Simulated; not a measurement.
Molecular dynamics, with input and output: C$_{2}$H$_{2}$ClNZn

- system: C$_{2}$H$_{2}$ClNZn, SMILES [Cl][Zn][N]1C=C1
- method: RKS r2SCAN/6-31G*

The geometry comes from this level: PBE0-D4/def2-TZVP. Figures and captions count atoms from 1; the log counts them from 0 in places.

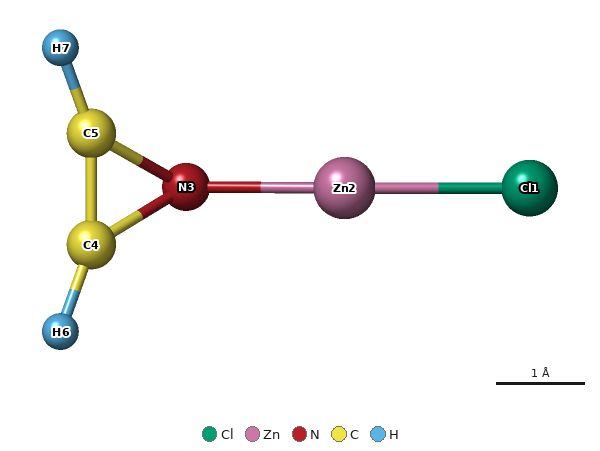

Fig. 1: The starting structure (ball-and-stick view, seen on its broad side; atoms are numbered from 1 in the order of the input). Sticks mark near contacts.

## Key numbers

| quantity | value |
| --- | --- |
| outcome | finished |
| mean temperature over the second half | 946 K |
| trajectory | 20 steps, 20 fs |
| ensemble | nvt_nose_hoover |
| temperature in the input | 1500 K |
| time step | 1 fs |
| potential energy (last step) | −64523.4474 eV |
| SCF solution under orbital rotations (last step) | stable |
| largest force (length of the vector) (last step) | 2.887 eV/Å |
| dipole moment (last step) | 3.86 D |
| hardware | 4 threads of Arm Neoverse V2, 23 GiB of memory available, shared host |
| wall time | 43 s (CPU time 2.7 min) |
| peak memory | 0.45 GiB |

So short a trajectory is not equilibrated. The temperature stays far from the 1500 K of the thermostat over the second half: the run isn't equilibrated.

## Input
```yaml
crystal:
  periodic: [false, false, false]
  atoms:
    - {symbol: Cl, position_ang: [0.005907, -3.607367, 1.261014]}
    - {symbol: Zn, position_ang: [-0.070549, -1.662986, 0.443118]}
    - {symbol: N, position_ang: [-0.330562, -0.133587, -0.580418]}
    - {symbol: C, position_ang: [-0.510339, 1.247353, -0.022332]}
    - {symbol: C, position_ang: [0.597878, 1.044727, -0.606123]}
    - {symbol: H, position_ang: [-1.259641, 1.814403, 0.497192]}
    - {symbol: H, position_ang: [1.567306, 1.297467, -0.992450]}
basis:
  gaussian: {orbitals: "6-31G*"}
hamiltonian: {xc: {name: r2SCAN}}
md: {timestep: 1 fs, n_steps: 20, ensemble: nvt_nose_hoover, temperature: 1500, initial_velocities: maxwell_boltzmann, seed: 361}
```

Command:
```bash
dft run in.yaml --threads 4 --pin off --events-out ev --progress --plain --max-ram 10444MiB
```

## The program's output
```
Functional definition: r2SCAN
  name "r2SCAN"
  cite "Furness, Kaplan, Ning, Perdew & Sun, J. Phys. Chem. Lett. 11, 8208 (2020) doi:10.1021/acs.jpclett.0c02405"
  cite "Furness, Kaplan, Ning, Perdew & Sun, J. Phys. Chem. Lett. 11, 9248 (2020) doi:10.1021/acs.jpclett.0c03077"
  parent r2scan
  parameter k0 = 0.174
  parameter k1 = 0.065
  parameter a1 = 4.9479
  exchange = r2scan_x(k0 = k0, k1 = k1, a1 = a1)
  correlation = r2scan_c
1199 factors; their error is unknown
mean field evaluation 1: about -64514.4950 eV, gradient 6.8e1 eV
mean field evaluation 2: about -64459.1828 eV, gradient 1.6e2 eV
mean field evaluation 4: about -64522.8154 eV, gradient 2.1e1 eV
mean field evaluation 8: about -64523.7711 eV, gradient 8.7e-2 eV
mean field evaluation 16: about -64523.7069 eV, gradient 5.6e-4 eV
mean field -64523.70689669 eV, -2371.2024927139 hartree, gradient 7.3e-5 eV, S^2 0.000000; 0 other end points of the search recorded, 0 dependent functions left out
the calculation of the forces begins
reference -64523.70690950 eV, -2371.2024931849 hartree; 34, 34 occupied and 70, 70 virtual orbitals, 1199 factors
md step     0: t =     0.00 fs  T =  1500.0 K  F+E_penalty+E_count = -64523.70689669 eV  E_kin = 0.969450 eV  conserved = -64522.73744670 eV  (31 SCF iters)
these checks for a lower state are left out or cut short: starts, cluster_reference, orbital_swaps, neighbouring_geometries, increment
1199 factors; their error is unknown
mean field -64523.61125799 eV, -2371.1989780565 hartree, gradient 2.7e-5 eV, S^2 0.000000; 0 other end points of the search recorded, 0 dependent functions left out
[... from here on the field's lines of each further geometry are left out, up to the last ...]
md step     1: t =     1.00 fs  T =  1371.6 K  F+E_penalty+E_count = -64523.61125799 eV  E_kin = 0.886434 eV  conserved = -64522.72482560 eV  (33 SCF iters)
md step     2: t =     2.00 fs  T =  1096.8 K  F+E_penalty+E_count = -64523.42225553 eV  E_kin = 0.708849 eV  conserved = -64522.71342457 eV  (34 SCF iters)
md step     3: t =     3.00 fs  T =   912.8 K  F+E_penalty+E_count = -64523.30340089 eV  E_kin = 0.589947 eV  conserved = -64522.71351965 eV  (34 SCF iters)
md step     4: t =     4.00 fs  T =   849.5 K  F+E_penalty+E_count = -64523.26572695 eV  E_kin = 0.549008 eV  conserved = -64522.71686936 eV  (35 SCF iters)
md step     5: t =     5.00 fs  T =   835.4 K  F+E_penalty+E_count = -64523.25938905 eV  E_kin = 0.539930 eV  conserved = -64522.71973801 eV  (34 SCF iters)
md step     6: t =     6.00 fs  T =   796.3 K  F+E_penalty+E_count = -64523.23721370 eV  E_kin = 0.514656 eV  conserved = -64522.72300829 eV  (36 SCF iters)
md step     7: t =     7.00 fs  T =   695.3 K  F+E_penalty+E_count = -64523.16694563 eV  E_kin = 0.449395 eV  conserved = -64522.71820312 eV  (36 SCF iters)
md step     8: t =     8.00 fs  T =   672.6 K  F+E_penalty+E_count = -64523.14087058 eV  E_kin = 0.434731 eV  conserved = -64522.70702478 eV  (36 SCF iters)
md step     9: t =     9.00 fs  T =   902.8 K  F+E_penalty+E_count = -64523.30077668 eV  E_kin = 0.583479 eV  conserved = -64522.71850678 eV  (36 SCF iters)
md step    10: t =    10.00 fs  T =  1170.5 K  F+E_penalty+E_count = -64523.48881381 eV  E_kin = 0.756469 eV  conserved = -64522.73403342 eV  (34 SCF iters)
md step    11: t =    11.00 fs  T =  1165.8 K  F+E_penalty+E_count = -64523.48009109 eV  E_kin = 0.753449 eV  conserved = -64522.72890590 eV  (35 SCF iters)
md step    12: t =    12.00 fs  T =   954.1 K  F+E_penalty+E_count = -64523.33032119 eV  E_kin = 0.616619 eV  conserved = -64522.71652109 eV  (34 SCF iters)
md step    13: t =    13.00 fs  T =   782.6 K  F+E_penalty+E_count = -64523.21537111 eV  E_kin = 0.505819 eV  conserved = -64522.71286547 eV  (33 SCF iters)
md step    14: t =    14.00 fs  T =   759.2 K  F+E_penalty+E_count = -64523.20169387 eV  E_kin = 0.490661 eV  conserved = -64522.71483345 eV  (34 SCF iters)
md step    15: t =    15.00 fs  T =   848.2 K  F+E_penalty+E_count = -64523.26312838 eV  E_kin = 0.548174 eV  conserved = -64522.71931567 eV  (34 SCF iters)
md step    16: t =    16.00 fs  T =   935.1 K  F+E_penalty+E_count = -64523.32677771 eV  E_kin = 0.604379 eV  conserved = -64522.72743244 eV  (34 SCF iters)
md step    17: t =    17.00 fs  T =   887.7 K  F+E_penalty+E_count = -64523.29220024 eV  E_kin = 0.573745 eV  conserved = -64522.72422190 eV  (33 SCF iters)
md step    18: t =    18.00 fs  T =   821.6 K  F+E_penalty+E_count = -64523.23318587 eV  E_kin = 0.531001 eV  conserved = -64522.70868469 eV  (53 SCF iters)
md step    19: t =    19.00 fs  T =   969.4 K  F+E_penalty+E_count = -64523.34067953 eV  E_kin = 0.626508 eV  conserved = -64522.72149337 eV  (35 SCF iters)
the calculation of the forces begins
reference -64523.44744694 eV, -2371.1929581114 hartree; 34, 34 occupied and 70, 70 virtual orbitals, 1199 factors
1199 factors; their error is unknown
mean field evaluation 192: about -64523.4474 eV, gradient 1.8e-5 eV
mean field -64523.44743372 eV, -2371.1929576258 hartree, gradient 1.9e-5 eV, S^2 0.000000; 1 other end points of the search recorded, 0 dependent functions left out
the calculation of the forces begins
reference -64523.44744694 eV, -2371.1929581114 hartree; 34, 34 occupied and 70, 70 virtual orbitals, 1199 factors
md step    20: t =    20.00 fs  T =  1116.7 K  F+E_penalty+E_count = -64523.44743372 eV  E_kin = 0.721728 eV  conserved = -64522.73403427 eV  (55 SCF iters)
```

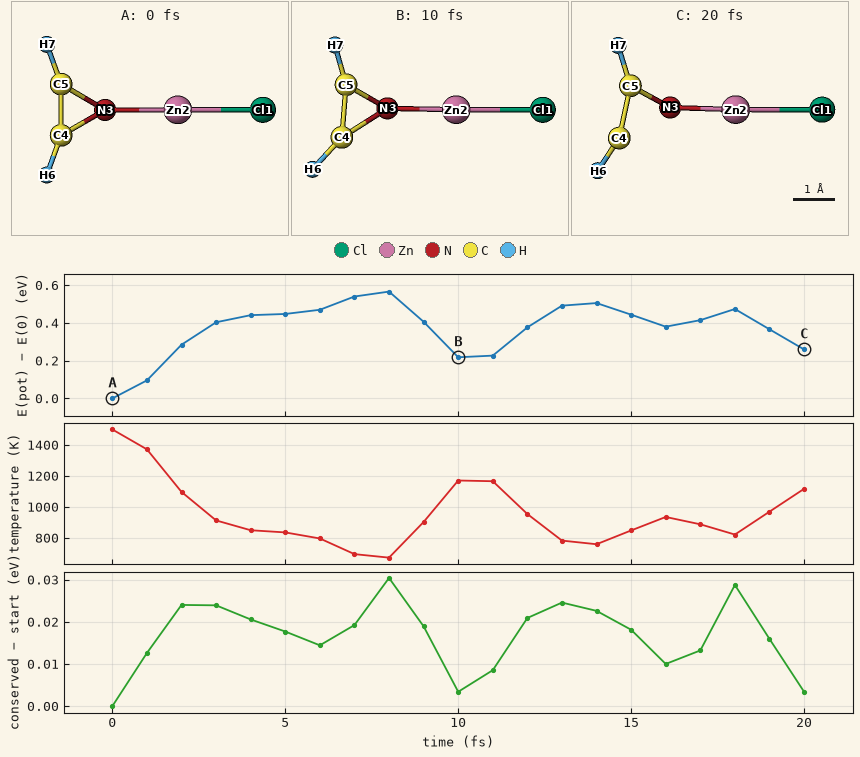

Fig. 2: Frames of the molecular dynamics (ball-and-stick, seen on its broad side) above the curves, on which the letters mark them. The trajectory kept here has 21 frames over 20 fs. The temperature starts at 1500 K, ranges from 673 to 1500 K and averages 946 K over the second half. The potential energy ends 0.259 eV above its first value. The conserved quantity stays within 0.03 eV. After an unweighted best fit of the last frame on the first, the root-mean-square displacement is 0.23 Å.

```
Total energy: -64523.44744694 eV, -2371.1929581114 hartree
Atom 0 at    -0.008291    -3.605636     1.216150 Å, force     0.046704     0.681275    -0.122935 eV/Å
Atom 1 at    -0.045488    -1.600623     0.458394 Å, force    -0.025020    -2.388206     1.097157 eV/Å
Atom 2 at    -0.335100    -0.283619    -0.626968 Å, force     0.677905     2.069473    -0.464646 eV/Å
Atom 3 at    -0.517962     1.329466     0.075923 Å, force     1.257905    -0.973563    -0.571344 eV/Å
Atom 4 at     0.539315     0.817873    -0.551419 Å, force    -2.875712     0.018742     0.252733 eV/Å
Atom 5 at    -1.458539     1.814531    -0.099074 Å, force    -0.053263     0.315835    -0.032449 eV/Å
Atom 6 at     1.491740     1.001041    -0.984979 Å, force     0.971481     0.276443    -0.158514 eV/Å
Dipole moment:     0.216619     0.756023    -0.160460 e Å
```

## Trajectory as extended XYZ (Å, eV, eV/Å), 21 frames, from step=0 to step=20
```
7
Properties=species:S:1:pos:R:3:forces:R:3 step=0 time_fs=0.0 energy=-64523.70690 temperature=1500.0
Cl    0.0059   -3.6074    1.2610   -0.0562   0.0941  -0.1392
Zn   -0.0705   -1.6630    0.4431    0.0211   0.4597  -0.1189
N    -0.3306   -0.1336   -0.5804   -0.1263  -1.1263   0.1501
C    -0.5103    1.2474   -0.0223   -0.5066   0.3525   0.3638
C     0.5979    1.0447   -0.6061    0.6566   0.1399  -0.2504
H    -1.2596    1.8144    0.4972   -0.1465   0.0680   0.0773
H     1.5673    1.2975   -0.9925    0.1579   0.0121  -0.0827
7
Properties=species:S:1:pos:R:3:forces:R:3 step=1 time_fs=1.0 energy=-64523.61126 temperature=1371.6
Cl    0.0053   -3.6084    1.2593   -0.0557   0.1393  -0.1502
Zn   -0.0693   -1.6588    0.4433    0.0218   0.2835  -0.0644
N    -0.3273   -0.1366   -0.5813   -0.2128  -1.2105   0.1216
C    -0.5263    1.2458   -0.0098    2.1169  -0.3420  -1.1423
C     0.5978    1.0261   -0.6094    0.9289   0.9556  -0.0530
H    -1.2336    1.8545    0.4554   -1.1488   0.6657   0.7067
H     1.6279    1.3009   -1.0030   -1.6502  -0.4916   0.5817
7
Properties=species:S:1:pos:R:3:forces:R:3 step=2 time_fs=2.0 energy=-64523.42226 temperature=1096.8
Cl    0.0046   -3.6093    1.2575   -0.0543   0.1879  -0.1615
Zn   -0.0680   -1.6545    0.4436    0.0209   0.1013  -0.0053
N    -0.3241   -0.1404   -0.5822   -0.2959  -1.2677   0.0720
C    -0.5406    1.2440    0.0019    3.8428  -0.7019  -2.0298
C     0.5985    1.0082   -0.6127    0.6225   1.5498   0.3751
H    -1.2186    1.9009    0.4203   -1.5589   0.9104   0.8794
H     1.6728    1.2996   -1.0080   -2.5771  -0.7797   0.8700
7
Properties=species:S:1:pos:R:3:forces:R:3 step=3 time_fs=3.0 energy=-64523.30340 temperature=912.8
Cl    0.0040   -3.6102    1.2557   -0.0520   0.2381  -0.1730
Zn   -0.0668   -1.6502    0.4438    0.0171  -0.0827   0.0593
N    -0.3212   -0.1450   -0.5829   -0.3811  -1.2937   0.0064
C    -0.5518    1.2416    0.0119    4.3898  -0.3136  -2.2094
C     0.5996    0.9915   -0.6156    0.0374   1.9517   0.8708
H    -1.2185    1.9560    0.3937   -1.1448   0.3974   0.5356
H     1.6929    1.2909   -1.0047   -2.8664  -0.8971   0.9102
7
Properties=species:S:1:pos:R:3:forces:R:3 step=4 time_fs=4.0 energy=-64523.26573 temperature=849.5
Cl    0.0033   -3.6111    1.2539   -0.0487   0.2887  -0.1845
Zn   -0.0655   -1.6460    0.4440    0.0102  -0.2665   0.1293
N    -0.3185   -0.1506   -0.5837   -0.4661  -1.2737  -0.0659
C    -0.5595    1.2389    0.0202    4.2297   0.5394  -2.0517
C     0.6008    0.9764   -0.6179   -0.7390   2.1678   1.3778
H    -1.2294    2.0150    0.3722   -0.3416  -0.5902   0.0248
H     1.6856    1.2736   -0.9926   -2.6446  -0.8655   0.7703
7
Properties=species:S:1:pos:R:3:forces:R:3 step=5 time_fs=5.0 energy=-64523.25939 temperature=835.4
Cl    0.0026   -3.6118    1.2520   -0.0446   0.3399  -0.1960
Zn   -0.0643   -1.6417    0.4442    0.0013  -0.4495   0.2043
N    -0.3162   -0.1570   -0.5845   -0.5428  -1.1914  -0.1356
C    -0.5638    1.2367    0.0268    3.9113   1.3135  -1.8901
C     0.6014    0.9631   -0.6191   -1.8418   2.1544   1.9289
H    -1.2435    2.0683    0.3509    0.3518  -1.5071  -0.3506
H     1.6530    1.2480   -0.9732   -1.8353  -0.6599   0.4391
7
Properties=species:S:1:pos:R:3:forces:R:3 step=6 time_fs=6.0 energy=-64523.23721 temperature=796.3
Cl    0.0019   -3.6125    1.2500   -0.0399   0.3916  -0.2072
Zn   -0.0630   -1.6376    0.4445   -0.0078  -0.6321   0.2838
N    -0.3142   -0.1643   -0.5855   -0.6040  -1.0449  -0.1981
C    -0.5649    1.2356    0.0319    3.6347   1.7511  -1.8068
C     0.6006    0.9515   -0.6188   -3.4831   1.8497   2.5821
H    -1.2543    2.1072    0.3263    0.7552  -2.0773  -0.5224
H     1.6029    1.2160   -0.9496   -0.2549  -0.2381  -0.1315
7
Properties=species:S:1:pos:R:3:forces:R:3 step=7 time_fs=7.0 energy=-64523.16695 temperature=695.3
Cl    0.0012   -3.6130    1.2480   -0.0351   0.4431  -0.2175
Zn   -0.0617   -1.6335    0.4448   -0.0150  -0.8150   0.3674
N    -0.3127   -0.1723   -0.5865   -0.6500  -0.8558  -0.2548
C    -0.5631    1.2358    0.0355    3.3742   1.8485  -1.7517
C     0.5969    0.9413   -0.6163   -5.4923   1.3039   3.2686
H    -1.2578    2.1262    0.2967    0.8712  -2.2592  -0.5283
H     1.5503    1.1818   -0.9272    1.9469   0.3346  -0.8836
7
Properties=species:S:1:pos:R:3:forces:R:3 step=8 time_fs=8.0 energy=-64523.14087 temperature=672.6
Cl    0.0005   -3.6135    1.2459   -0.0301   0.4929  -0.2262
Zn   -0.0605   -1.6296    0.4452   -0.0190  -0.9984   0.4538
N    -0.3115   -0.1809   -0.5877   -0.6913  -0.6642  -0.3101
C    -0.5586    1.2375    0.0377    3.0500   1.6636  -1.6401
C     0.5888    0.9323   -0.6112   -6.5470   0.8423   3.5501
H    -1.2530    2.1235    0.2620    0.7120  -2.0572  -0.4114
H     1.5163    1.1508   -0.9133    3.5255   0.7210  -1.4160
7
Properties=species:S:1:pos:R:3:forces:R:3 step=9 time_fs=9.0 energy=-64523.30078 temperature=902.8
Cl   -0.0002   -3.6138    1.2438   -0.0251   0.5398  -0.2329
Zn   -0.0592   -1.6258    0.4456   -0.0203  -1.1811   0.5421
N    -0.3109   -0.1899   -0.5892   -0.7402  -0.5028  -0.3666
C    -0.5517    1.2406    0.0387    2.6148   1.2221  -1.3870
C     0.5754    0.9238   -0.6033   -5.0182   0.7630   2.8814
H    -1.2414    2.1012    0.2233    0.2430  -1.4455  -0.2040
H     1.5160    1.1267   -0.9129    2.9460   0.6045  -1.2329
7
Properties=species:S:1:pos:R:3:forces:R:3 step=10 time_fs=10.0 energy=-64523.48881 temperature=1170.5
Cl   -0.0009   -3.6139    1.2416   -0.0196   0.5836  -0.2377
Zn   -0.0580   -1.6222    0.4461   -0.0195  -1.3616   0.6319
N    -0.3108   -0.1993   -0.5909   -0.7921  -0.3680  -0.4236
C    -0.5426    1.2447    0.0385    2.0730   0.5605  -0.9288
C     0.5581    0.9160   -0.5931   -1.5338   0.7904   1.4343
H    -1.2274    2.0651    0.1827   -0.5626  -0.4357   0.0480
H     1.5440    1.1083   -0.9244    0.8545   0.2308  -0.5240
7
Properties=species:S:1:pos:R:3:forces:R:3 step=11 time_fs=11.0 energy=-64523.48009 temperature=1165.8
Cl   -0.0017   -3.6139    1.2393   -0.0136   0.6238  -0.2404
Zn   -0.0567   -1.6187    0.4467   -0.0172  -1.5387   0.7233
N    -0.3112   -0.2089   -0.5929   -0.8294  -0.2320  -0.4773
C    -0.5319    1.2492    0.0375    1.3228  -0.0720  -0.2114
C     0.5394    0.9089   -0.5817    2.1243   0.5378  -0.2131
H    -1.2189    2.0247    0.1425   -1.5349   0.7096   0.2555
H     1.5801    1.0922   -0.9408   -1.0520  -0.0285   0.1634
7
Properties=species:S:1:pos:R:3:forces:R:3 step=12 time_fs=12.0 energy=-64523.33032 temperature=954.1
Cl   -0.0024   -3.6138    1.2370   -0.0072   0.6582  -0.2406
Zn   -0.0555   -1.6155    0.4474   -0.0139  -1.7099   0.8148
N    -0.3122   -0.2187   -0.5952   -0.8388  -0.0719  -0.5207
C    -0.5201    1.2536    0.0364   -0.0119  -0.1085   0.7639
C     0.5225    0.9021   -0.5705    5.1424  -0.0266  -1.7471
H    -1.2250    1.9911    0.1048   -2.1272   1.3652   0.3269
H     1.6062    1.0757   -0.9558   -2.1434  -0.1065   0.6029
7
Properties=species:S:1:pos:R:3:forces:R:3 step=13 time_fs=13.0 energy=-64523.21537 temperature=782.6
Cl   -0.0032   -3.6134    1.2346   -0.0005   0.6842  -0.2373
Zn   -0.0542   -1.6126    0.4483   -0.0108  -1.8717   0.9032
N    -0.3138   -0.2286   -0.5979   -0.8139   0.1280  -0.5465
C    -0.5083    1.2580    0.0359   -2.1619   0.7686   1.8023
C     0.5097    0.8954   -0.5606    7.3052  -0.7279  -3.0134
H    -1.2515    1.9706    0.0702   -1.7997   1.0913   0.2860
H     1.6118    1.0583   -0.9649   -2.5184  -0.0726   0.8057
7
Properties=species:S:1:pos:R:3:forces:R:3 step=14 time_fs=14.0 energy=-64523.20169 temperature=759.2
Cl   -0.0039   -3.6129    1.2321    0.0065   0.7011  -0.2301
Zn   -0.0530   -1.6099    0.4492   -0.0094  -2.0194   0.9845
N    -0.3159   -0.2384   -0.6009   -0.7473   0.3813  -0.5516
C    -0.4983    1.2630    0.0368   -4.4725   2.0031   2.5277
C     0.5028    0.8880   -0.5532    8.2716  -1.3408  -3.7774
H    -1.2952    1.9606    0.0383   -0.7408   0.2548   0.2486
H     1.5933    1.0401   -0.9663   -2.3081   0.0199   0.7983
7
Properties=species:S:1:pos:R:3:forces:R:3 step=15 time_fs=15.0 energy=-64523.26313 temperature=848.2
Cl   -0.0047   -3.6122    1.2296    0.0138   0.7098  -0.2190
Zn   -0.0517   -1.6075    0.4504   -0.0103  -2.1483   1.0544
N    -0.3185   -0.2479   -0.6044   -0.6268   0.6928  -0.5404
C    -0.4918    1.2696    0.0398   -5.8598   2.7687   2.6496
C     0.5025    0.8796   -0.5488    7.5286  -1.6890  -3.7409
H    -1.3461    1.9529    0.0088    0.3929  -0.4981   0.2628
H     1.5526    1.0222   -0.9601   -1.4384   0.1640   0.5334
7
Properties=species:S:1:pos:R:3:forces:R:3 step=16 time_fs=16.0 energy=-64523.32678 temperature=935.1
Cl   -0.0054   -3.6113    1.2270    0.0210   0.7124  -0.2043
Zn   -0.0505   -1.6055    0.4516   -0.0121  -2.2548   1.1084
N    -0.3216   -0.2569   -0.6082   -0.4391   1.0496  -0.5231
C    -0.4901    1.2784    0.0449   -5.8196   2.7457   2.1534
C     0.5082    0.8698   -0.5474    4.7522  -1.7562  -2.7293
H    -1.3932    1.9405   -0.0183    1.1795  -0.8885   0.2982
H     1.4982    1.0058   -0.9488    0.3181   0.3918  -0.1032
7
Properties=species:S:1:pos:R:3:forces:R:3 step=17 time_fs=17.0 energy=-64523.29220 temperature=887.7
Cl   -0.0061   -3.6101    1.2244    0.0280   0.7106  -0.1870
Zn   -0.0492   -1.6037    0.4531   -0.0135  -2.3354   1.1430
N    -0.3250   -0.2653   -0.6123   -0.1834   1.4172  -0.5095
C    -0.4930    1.2894    0.0518   -4.6077   2.0930   1.2920
C     0.5178    0.8586   -0.5483    0.4581  -1.6708  -0.9694
H    -1.4290    1.9196   -0.0425    1.5123  -0.9278   0.3149
H     1.4468    0.9931   -0.9384    2.8062   0.7133  -1.0841
7
Properties=species:S:1:pos:R:3:forces:R:3 step=18 time_fs=18.0 energy=-64523.23319 temperature=821.6
Cl   -0.0069   -3.6088    1.2217    0.0346   0.7052  -0.1673
Zn   -0.0480   -1.6023    0.4547   -0.0146  -2.3865   1.1548
N    -0.3285   -0.2726   -0.6169    0.1137   1.7402  -0.5009
C    -0.4996    1.3021    0.0596   -2.7843   1.1185   0.4179
C     0.5277    0.8460   -0.5499   -3.2046  -1.4331   0.5809
H    -1.4504    1.8898   -0.0637    1.3930  -0.6900   0.2822
H     1.4222    0.9872   -0.9385    4.4623   0.9458  -1.7675
7
Properties=species:S:1:pos:R:3:forces:R:3 step=19 time_fs=19.0 energy=-64523.34068 temperature=969.4
Cl   -0.0076   -3.6073    1.2189    0.0409   0.6955  -0.1460
Zn   -0.0467   -1.6013    0.4564   -0.0180  -2.4046   1.1402
N    -0.3319   -0.2788   -0.6218    0.4092   1.9638  -0.4894
C    -0.5085    1.3158    0.0679   -0.7602   0.0513  -0.2238
C     0.5351    0.8323   -0.5510   -3.9877  -0.8365   0.8629
H    -1.4585    1.8533   -0.0822    0.8374  -0.2413   0.1716
H     1.4403    0.9904   -0.9554    3.4784   0.7719  -1.3156
7
Properties=species:S:1:pos:R:3:forces:R:3 step=20 time_fs=20.0 energy=-64523.44743 temperature=1116.7
Cl   -0.0083   -3.6056    1.2162    0.0467   0.6813  -0.1229
Zn   -0.0455   -1.6006    0.4584   -0.0250  -2.3882   1.0972
N    -0.3351   -0.2836   -0.6270    0.6779   2.0695  -0.4646
C    -0.5180    1.3295    0.0759    1.2579  -0.9736  -0.5713
C     0.5393    0.8179   -0.5514   -2.8757   0.0187   0.2527
H    -1.4585    1.8145   -0.0991   -0.0533   0.3158  -0.0324
H     1.4917    1.0010   -0.9850    0.9715   0.2764  -0.1585
```
